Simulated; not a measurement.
# What the image correction does: H_F in KAsF₆

H on an F site (H_F) in KAsF₆ (R3̄), in a supercell of 64 atoms. The total energies were computed with PBEsol. The same total energies are turned into formation energies twice: with the image charges screened by the host's static dielectric constant, and with no image correction.

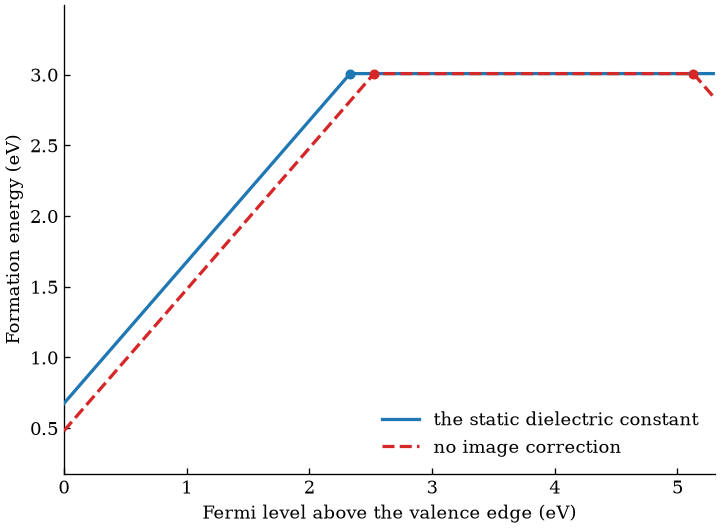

| charge state | static dielectric constant (eV) | no image correction (eV) | difference (eV) |
| --- | --- | --- | --- |
| +1 | 0.67 | 0.48 | −0.19 |
| 0 | 3.01 | 3.01 | 0.00 |
| −1 | 8.32 | 8.14 | −0.19 |

A very large dielectric constant was given, which removes the image correction; the state +1 shifts down by 0.19 eV, while the neutral one stays. The lowest states through the gap then read +1 → 0 → −1 in place of +1 → 0. Energies are for the Fermi level at the valence edge, with pure elements as references.

Wall times in the study that this comes from, which may hold more runs than are used here, all on 4 threads of Arm Neoverse V2, shared host:

| run | level | formula | atoms | charge | k-mesh | cutoff | runs | wall time |
| --- | --- | --- | --- | --- | --- | --- | --- | --- |
| relaxation of atoms | PBEsol, spin-polarised | K8As8HF47 | 64 | -1 | 1×1×1 | 420 eV | 1 | 5.6 min |
| relaxation of atoms | PBEsol | K8As8HF47 | 64 | 0 | 1×1×1 | 420 eV | 1 | 100 s |
| relaxation of atoms | PBEsol, spin-polarised | K8As8HF47 | 64 | +1 | 1×1×1 | 420 eV | 1 | 15 min |
| relaxation of atoms and bands | PBEsol | KAsF6 | 8 | 0 | 2×2×2 | 420 eV | 1 | 3.2 s |
| SCF and fields at the nuclei, from a saved state | PBEsol, spin-polarised | K8As8HF47 | 64 | -1 | 2×2×2 | 420 eV | 1 | 2.8 min |
| SCF, from a saved state | PBEsol | K8As8HF47 | 64 | 0 | 2×2×2 | 420 eV | 3 | 75 to 90 s each |
| SCF and fields at the nuclei, from a saved state | PBEsol, spin-polarised | K8As8HF47 | 64 | +1 | 2×2×2 | 420 eV | 1 | 2.4 min |
| SCF and bands | PBEsol | KAsF6 | 8 | 0 | 4×4×4 | 420 eV | 1 | 3.3 s |
| place-levels (post-processing) | PBEsol | K8As8HF47 | 64 | 0 | – | – | 1 | 0.25 s |
| place-levels (post-processing) (altered settings) | PBEsol | K8As8HF47 | 64 | 0 | – | – | 1 | 0.25 s |

Each time is that of one step. Some steps read the files of earlier runs, which need not all be listed here.
